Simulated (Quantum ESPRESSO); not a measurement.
# Nd2O3: which magnetic order is lowest, part 2 of 2

Does Nd2O3 prefer parallel or opposed moments, or none?

Quantum ESPRESSO 7.5; PBE with U = 3.6 eV on Nd f (atomic projectors); plane waves with SSSP 1.3 efficiency PBE potentials, no spin-orbit coupling.

So far, absolute magnetization (μB): step 2 (run 1 (ferro ++)) 6.37.

### 3. Start 2: antiferro +−

pw.in reads:

```
&CONTROL
  calculation = 'scf'
  prefix = 'pwscf'
  outdir = './tmp'
  pseudo_dir = './pseudo'
  disk_io = 'nowf'
/
&SYSTEM
  ibrav = 0
  nat = 5
  ntyp = 3
  ecutwfc = 55
  ecutrho = 440
  nbnd = 32
  occupations = 'smearing'
  smearing = 'fd'
  degauss = 0.00734986
  nspin = 2
  starting_magnetization(1) = 0.2143
  starting_magnetization(2) = -0.2143
  starting_magnetization(3) = 0
/
&ELECTRONS
  conv_thr = 1d-08
  electron_maxstep = 150
  mixing_beta = 0.3
/
ATOMIC_SPECIES
Nd1   144.2420 Nd.paw.z_14.atompaw.wentzcovitch.v1.2.upf
Nd2   144.2420 Nd.paw.z_14.atompaw.wentzcovitch.v1.2.upf
O      15.9990 O.pbe-n-kjpaw_psl.0.1.UPF
CELL_PARAMETERS angstrom
   3.8471623259    0.0000000000    0.0000000000
  -1.9235811630    3.3317403067    0.0000000000
   0.0000000000    0.0000000000    6.0204154300
ATOMIC_POSITIONS crystal
Nd1     0.6666666700    0.3333333300    0.7521399400
Nd2     0.3333333300    0.6666666700    0.2478600600
O       0.6666666700    0.3333333300    0.3548371600
O       0.3333333300    0.6666666700    0.6451628400
O       0.0000000000    0.0000000000    0.0000000000
K_POINTS automatic
6 6 6 0 0 0
HUBBARD {atomic}
U Nd1-4f 3.6000
U Nd2-4f 3.6000
```

Launch:

```
> OMP_NUM_THREADS=1 mpirun -n 4 pw.x -nk 4 -in pw.in > pw.out
```

Log:

```text
[banner, memory and clock lines left out]
Program PWSCF v.7.5 starts

     file Nd.paw.z_14.atompaw.wentzcovitch.v1.2.upf: wavefunction(s)  6S 0P 5D 0D 0F renormalized
     file Nd.paw.z_14.atompaw.wentzcovitch.v1.2.upf: wavefunction(s)  6S 0P 5D 0D 0F renormalized
     file O.pbe-n-kjpaw_psl.0.1.UPF: wavefunction(s)  2P renormalized
     Message from routine setup:
     using ibrav=0 with symmetry is DISCOURAGED, use correct ibrav instead

     bravais-lattice index     =            0
     lattice parameter (alat)  =       7.2701  a.u.
     unit-cell volume          =     520.7565 (a.u.)^3
     number of atoms/cell      =            5
     number of atomic types    =            3
     number of electrons       =        46.00
     number of Kohn-Sham states=           32
     kinetic-energy cutoff     =      55.0000  Ry
     charge density cutoff     =     440.0000  Ry
     scf convergence threshold =      1.0E-08
     mixing beta               =       0.3000
     number of iterations used =            8  plain     mixing
     Exchange-correlation= SLA  PW   PBX  PBC
                           (   1   4   3   4   0   0   0)
     Hubbard projectors: atomic
     Hubbard parameters of DFT+U (Dudarev formulation) in eV:
     U(Nd1-4f) =  3.6000
     U(Nd2-4f) =  3.6000

     Internal variables: lda_plus_u =T, lda_plus_u_kind = 0

     Internal variables: orbital_resolved =F, hub_pot_fix =F, apply_U = F

     celldm(1)=   7.270083  celldm(2)=   0.000000  celldm(3)=   0.000000
     celldm(4)=   0.000000  celldm(5)=   0.000000  celldm(6)=   0.000000

     crystal axes: (cart. coord. in units of alat)
               a(1) = (   1.000000   0.000000   0.000000 )
               a(2) = (  -0.500000   0.866025   0.000000 )
               a(3) = (   0.000000   0.000000   1.564898 )

     reciprocal axes: (cart. coord. in units 2 pi/alat)
               b(1) = (  1.000000  0.577350 -0.000000 )
               b(2) = (  0.000000  1.154701  0.000000 )
               b(3) = (  0.000000 -0.000000  0.639019 )

     PseudoPot. # 1 for Nd read from file:
     Nd.paw.z_14.atompaw.wentzcovitch.v1.2.upf
     Pseudo is Projector augmented-wave + core cor, Zval = 14.0

     PseudoPot. # 2 for Nd read from file:
     Nd.paw.z_14.atompaw.wentzcovitch.v1.2.upf
     Pseudo is Projector augmented-wave + core cor, Zval = 14.0

     PseudoPot. # 3 for O  read from file:
     O.pbe-n-kjpaw_psl.0.1.UPF
     Pseudo is Projector augmented-wave + core cor, Zval =  6.0

     atomic species   valence    mass     pseudopotential
     Nd1              14.00   144.24200     Nd( 1.00)
     Nd2              14.00   144.24200     Nd( 1.00)
     O                 6.00    15.99900     O ( 1.00)

     Starting magnetic structure
     atomic species   magnetization
     Nd1             0.214
     Nd2            -0.214
     O               0.000

      6 Sym. Ops. (no inversion) found

   Cartesian axes

     site n.     atom                  positions (alat units)
         1        Nd1    tau(   1) = (   0.5000000   0.2886751   1.1770221  )
         2        Nd2    tau(   2) = (  -0.0000000   0.5773503   0.3878756  )
         3        O      tau(   3) = (   0.5000000   0.2886751   0.5552839  )
         4        O      tau(   4) = (  -0.0000000   0.5773503   1.0096138  )
         5        O      tau(   5) = (   0.0000000   0.0000000   0.0000000  )

     number of k points=    34  Fermi-Dirac smearing, width (Ry)=  0.0073
                       cart. coord. in units 2pi/alat
        k(    1) = (   0.0000000   0.0000000   0.0000000), wk =   0.0046296
        k(    2) = (   0.0000000   0.0000000   0.1065032), wk =   0.0092593
        k(    3) = (   0.0000000   0.0000000   0.2130065), wk =   0.0092593
        k(    4) = (   0.0000000   0.0000000  -0.3195097), wk =   0.0046296
        k(    5) = (   0.0000000   0.1924501   0.0000000), wk =   0.0277778
        [... 29 further k-points ...]

     Dense  grid:    81177 G-vectors     FFT dimensions: (  50,  50,  75)

     Smooth grid:    28721 G-vectors     FFT dimensions: (  36,  36,  54)

     Generating pointlists ...
     new r_m :   0.2480 (alat units)  1.8027 (a.u.) for type    1
     new r_m :   0.2480 (alat units)  1.8027 (a.u.) for type    2
     new r_m :   0.2480 (alat units)  1.8027 (a.u.) for type    3

     Initial potential from superposition of free atoms

     starting charge      45.9876, renormalised to      46.0000

     STARTING HUBBARD OCCUPATIONS:

     =================== HUBBARD OCCUPATIONS ===================
     ------------------------ ATOM    1 ------------------------
     Tr[ns(  1)] (up, down, total) =   3.00000  0.00000  3.00000
     Atomic magnetic moment for atom   1 =   3.00000
     [... lines left out ...]
     ------------------------ ATOM    2 ------------------------
     Tr[ns(  2)] (up, down, total) =   0.00000  3.00000  3.00000
     Atomic magnetic moment for atom   2 =  -3.00000
     [... lines left out ...]
     Number of occupied Hubbard levels =    6.0000

     Atomic wfc used for Hubbard projectors are NOT orthogonalized

     Starting wfcs are   76 randomized atomic wfcs
     Checking if some PAW data can be deallocated...

     Self-consistent Calculation

     iteration #  1     ecut=    55.00 Ry     beta= 0.30
     Davidson diagonalization with overlap
     ethr =  1.00E-02,  avg # of iterations =  1.8

     =================== HUBBARD OCCUPATIONS ===================
     ------------------------ ATOM    1 ------------------------
     Tr[ns(  1)] (up, down, total) =   3.50375  0.08552  3.58928
     Atomic magnetic moment for atom   1 =   3.41823
     [... lines left out ...]
     ------------------------ ATOM    2 ------------------------
     Tr[ns(  2)] (up, down, total) =   0.08528  2.57266  2.65793
     Atomic magnetic moment for atom   2 =  -2.48738
     [... lines left out ...]
     Number of occupied Hubbard levels =    6.2472

     total energy              =   -1199.43771403 Ry
     estimated scf accuracy    <       2.07638476 Ry

     total magnetization       =     0.95 Bohr mag/cell
     absolute magnetization    =     6.10 Bohr mag/cell

     iteration #  2     ecut=    55.00 Ry     beta= 0.30
     Davidson diagonalization with overlap
     ethr =  4.51E-03,  avg # of iterations =  4.1

     total energy              =   -1199.03335138 Ry
     estimated scf accuracy    <      20.24994368 Ry

     total magnetization       =    -6.11 Bohr mag/cell
     absolute magnetization    =     7.28 Bohr mag/cell

     [... further iterations left out ...]

     iteration # 59     ecut=    55.00 Ry     beta= 0.30
     Davidson diagonalization with overlap
     ethr =  1.14E-10,  avg # of iterations =  4.1

     total energy              =   -1200.46839411 Ry
     estimated scf accuracy    <       0.00000002 Ry

     total magnetization       =    -0.00 Bohr mag/cell
     absolute magnetization    =     6.13 Bohr mag/cell

     iteration # 60     ecut=    55.00 Ry     beta= 0.30
     Davidson diagonalization with overlap
     ethr =  3.52E-11,  avg # of iterations =  2.0

     Magnetic moment per site  (integrated on atomic sphere of radius R)
     atom   1 (R=0.248)  charge=  9.3784  magn=  2.8700
     atom   2 (R=0.248)  charge=  9.3806  magn= -2.8724
     atom   3 (R=0.248)  charge=  6.1919  magn=  0.0163
     atom   4 (R=0.248)  charge=  6.1935  magn= -0.0157
     atom   5 (R=0.248)  charge=  6.0203  magn=  0.0055

     End of self-consistent calculation

     =================== HUBBARD OCCUPATIONS ===================
     ------------------------ ATOM    1 ------------------------
     Tr[ns(  1)] (up, down, total) =   3.10007  0.12243  3.22249
     Atomic magnetic moment for atom   1 =   2.97764
     [... lines left out ...]
     ------------------------ ATOM    2 ------------------------
     Tr[ns(  2)] (up, down, total) =   0.12218  3.10979  3.23197
     Atomic magnetic moment for atom   2 =  -2.98761
     [... lines left out ...]
     Number of occupied Hubbard levels =    6.4545

     [... lines left out ...]
     the Fermi energy is    12.3102 ev

!    total energy              =   -1200.46839412 Ry
     total all-electron energy =     -1527.009071 Ry
     estimated scf accuracy    <          6.2E-09 Ry
     smearing contrib. (-TS)   =      -0.00000003 Ry
     internal energy E=F+TS    =   -1200.46839410 Ry

     The total energy is F=E-TS. E is the sum of the following terms:
     one-electron contribution =     -49.63308175 Ry
     hartree contribution      =      64.96727027 Ry
     xc contribution           =     -50.86893092 Ry
     ewald contribution        =    -276.93813444 Ry
     Hubbard energy            =       0.06033603 Ry
     one-center paw contrib.   =    -888.05585329 Ry

     total magnetization       =    -0.00 Bohr mag/cell
     absolute magnetization    =     6.13 Bohr mag/cell

     convergence has been achieved in  60 iterations
```

Wall time 8.5 min (4 MPI ranks of Arm Neoverse V1, shared host); peak memory 1.3 GiB.

Spin moment in the atom's sphere by atom:

| atom | spin moment in the atom's sphere (μB) |
| --- | --- |
| Nd1 | 2.87 |
| Nd2 | -2.87 |
| O3 | 0.02 |
| O4 | -0.02 |
| O5 | 0.01 |

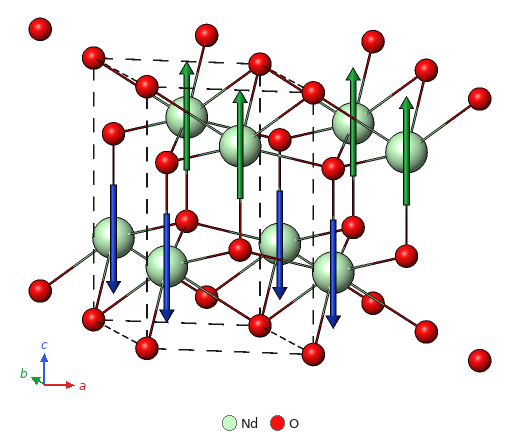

Spin moment in the atom's sphere as arrows, the longest 2.87 μB. Up and down stand for the sign. Arrows give size and sign along the axis of quantisation, drawn up and down the page. The two directions have two colours. Bonds to atoms that aren't drawn are left out. 2×2×1 cells are drawn. Some periodic images of atoms are drawn too.

Numbers from this step:

| Item | Value |
| --- | --- |
| smearing term TS | 3.44e-7 eV |
| magnetization | 0 μB |
| absolute magnetization | 6.13 μB |
| final state | antiferromagnetic |

### 4. Run 3, typed as no spin polarisation

pw.in reads:

```
&CONTROL
  calculation = 'scf'
  prefix = 'pwscf'
  outdir = './tmp'
  pseudo_dir = './pseudo'
  disk_io = 'nowf'
/
&SYSTEM
  ibrav = 0
  nat = 5
  ntyp = 2
  ecutwfc = 55
  ecutrho = 440
  nbnd = 32
  occupations = 'smearing'
  smearing = 'fd'
  degauss = 0.00734986
/
&ELECTRONS
  conv_thr = 1d-08
  electron_maxstep = 150
  mixing_beta = 0.3
/
ATOMIC_SPECIES
Nd    144.2420 Nd.paw.z_14.atompaw.wentzcovitch.v1.2.upf
O      15.9990 O.pbe-n-kjpaw_psl.0.1.UPF
CELL_PARAMETERS angstrom
   3.8471623259    0.0000000000    0.0000000000
  -1.9235811630    3.3317403067    0.0000000000
   0.0000000000    0.0000000000    6.0204154300
ATOMIC_POSITIONS crystal
Nd      0.6666666700    0.3333333300    0.7521399400
Nd      0.3333333300    0.6666666700    0.2478600600
O       0.6666666700    0.3333333300    0.3548371600
O       0.3333333300    0.6666666700    0.6451628400
O       0.0000000000    0.0000000000    0.0000000000
K_POINTS automatic
6 6 6 0 0 0
HUBBARD {atomic}
U Nd-4f 3.6000
```

Log:

```text
     [... lines left out ...]
Program PWSCF v.7.5 starts
     [... lines left out ...]
     number of atoms/cell      =            5
     [... lines left out ...]
     number of electrons       =        46.00
     number of Kohn-Sham states=           32
     kinetic-energy cutoff     =      55.0000  Ry
     charge density cutoff     =     440.0000  Ry
     scf convergence threshold =      1.0E-08
     [... lines left out ...]
     12 Sym. Ops., with inversion, found
     [... lines left out ...]
     number of k points=    34  Fermi-Dirac smearing, width (Ry)=  0.0073
     [... lines left out ...]
     iteration # 55     ecut=    55.00 Ry     beta= 0.30
     [... lines left out ...]
     Tr[ns(  1)] =   3.27914
     [... lines left out ...]
     Tr[ns(  2)] =   3.27914
     [... lines left out ...]
     the Fermi energy is    12.6632 ev
!    total energy              =   -1199.84480196 Ry
     [... lines left out ...]
     estimated scf accuracy    <          2.2E-09 Ry
     smearing contrib. (-TS)   =      -0.03678240 Ry
     [... lines left out ...]
     convergence has been achieved in  55 iterations
```

Elapsed: 3.7 min, on 4 MPI ranks; peak memory 1.2 GiB; 15 min of CPU time.

Read from the output:

```
smearing term TS : 0.5005 eV
final state      : non-magnetic (no spin polarisation)
```

### 5. An input with a fault

As a test, an input with a fault in it is run.

Changes to pw.in since step 4:

```diff
@@ -13,6 +13,8 @@
   ecutrho = 440
-  nbnd = 32
+  nbnd = 35
   occupations = 'smearing'
   smearing = 'fd'
-  degauss = 0.00734986
+  nspin = 2
+  starting_magnetization(1) = 0.2143
+  starting_magnetization(2) = 0
 /
@@ -20,3 +22,3 @@
   conv_thr = 1d-08
-  electron_maxstep = 150
+  electron_maxstep = 50
   mixing_beta = 0.3
```

Log:

```text
     [... lines left out ...]
Program PWSCF v.7.5 starts
     Error in routine  set_occupations (1):
      smearing requires a value for gaussian broadening (degauss)
 %%%%%%%%%%%%%%%%%%%%%%%%%%%%%%%%%%%%%%%%%%%%%%%%%%%%%%%%%%%%%%%%%%%%%%%%%%%%%%
     stopping ...
```

The job ended after 0.5 s (4 MPI ranks; peak memory 0.05 GiB).

The program refused the input before any cycle.

The program's message: “set_occupations (1): smearing requires a value for gaussian broadening (degauss)”

The fault put into the input: smearing without a width.

### 6. Ranking

An order is kept where moments of 0.15 μB or more survive with the typed signs; meshes match where a doubled cell samples the same k points as the first cell.

Orders:

```csv
start,final state,typed order kept,energy over the lowest (meV a seeded atom),largest site moment (μB),net moment (μB a cell of the first run),mesh matched,CPU time (s)
ferro ++,ferromagnetic,yes,1290,2.897,6,yes,1433
antiferro +-,antiferromagnetic,yes,0,2.872,0,yes,2028
no spin polarisation,non-magnetic,-,4242,0,0,yes,884.5
```

### 7. Fillings of the first corrected shells

| start | type | spin | occupation numbers |
| --- | --- | --- | --- |
| ferro ++ | Nd | up | 0.025 0.025 0.047 0.531 0.531 0.996 0.999 |
| ferro ++ | Nd | down | 0.011 0.013 0.013 0.013 0.016 0.016 0.036 |
| ferro ++ | Nd | up | 0.025 0.025 0.047 0.531 0.531 0.996 0.999 |
| ferro ++ | Nd | down | 0.011 0.013 0.013 0.013 0.016 0.016 0.036 |
| antiferro +- | Nd1 | up | 0.019 0.019 0.020 0.045 0.998 0.999 0.999 |
| antiferro +- | Nd1 | down | 0.011 0.014 0.014 0.016 0.016 0.016 0.037 |
| antiferro +- | Nd2 | up | 0.012 0.012 0.012 0.014 0.017 0.017 0.037 |
| antiferro +- | Nd2 | down | 0.015 0.023 0.023 0.052 0.998 0.998 1.000 |

### 8. Outcome

| Quantity | Value |
| --- | --- |
| moments, largest by run | 2.90, 2.87, 0 μB |
| spread of the energies of the runs with moments | 1290 meV a seeded atom |

What this shows: Under a U these runs seem to end in unlike orbital states: the fillings of their corrected shells differ, or their energies lie too far apart for exchange alone. The differences are then no exchange energies, and the ranking says little of the magnetic order. Seeding all runs from one set of occupation matrices is the usual remedy. Open 4f shells have many stationary orbital fillings, so the state need not be the lowest, and spin-only moments miss the orbital part. Energies are free energies at an electronic temperature of 1160 K, which lowers moments and differences where the moments are itinerant.

[Logs and program files are shortened in this print: banners, set-up blocks, solver, clock and traceback lines can be left out without a mark of their own.]

[Logs are printed without paths, hosts, clocks, repeated set-up lines and the standing remarks that a program may print on its own settings, such as how far it seeks lower states.]

[Hosts, paths, dates, database ids (printed as entryN), source tags and the programs' standing remarks are cut or masked in the printed files.]

[Where a cell is said to come from a database of computed structures, the database is the Materials Project.]
